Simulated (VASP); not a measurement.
# Which band structure is which?

ZnO and ZnS in one structure type (P6₃mc), both from a TB-mBJ calculation by VASP. They differ in one element alone, O and S, which stand in one column of the periodic table. Each panel has its zero at its own valence-band top.

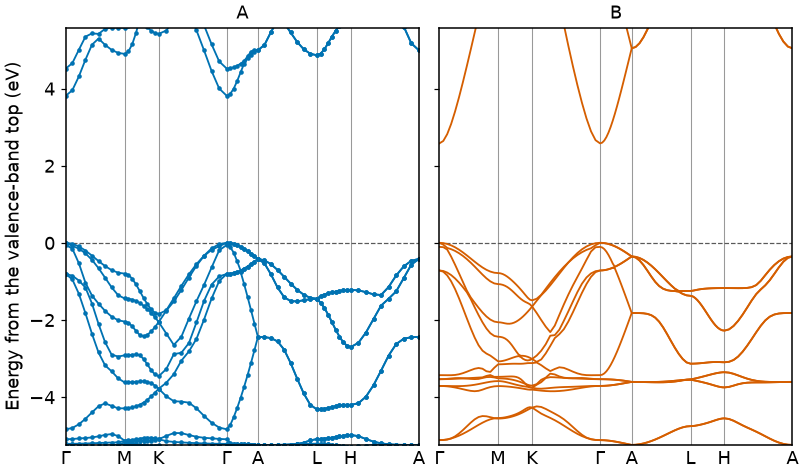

**Which panel shows which compound? The gap rises down the column in these runs.**

A is ZnS and B is ZnO.

| compound | a (Å) | gap on the path (eV) | kind | valence top | conduction bottom |
| --- | --- | --- | --- | --- | --- |
| ZnO | 3.23 | 2.58 | direct | Γ | Γ |
| ZnS | 3.81 | 3.81 | direct | Γ | Γ |

Both gaps are direct on this path.

What the underlying runs cost (VASP, SCF and bands, TB-mBJ, 4 atoms), on shared hosts:

| formula | k-mesh | cutoff | hardware | wall time |
| --- | --- | --- | --- | --- |
| ZnO | 8×8×5 | 520 eV | 4 MPI ranks of AMD EPYC 7R43 (Zen 3) | 2.7 min |
| ZnS | 6×6×4 | 350 eV | 8 MPI ranks of Intel Xeon Platinum 8259CL at 2.50GHz (Skylake/Cascade Lake) | 59 s |
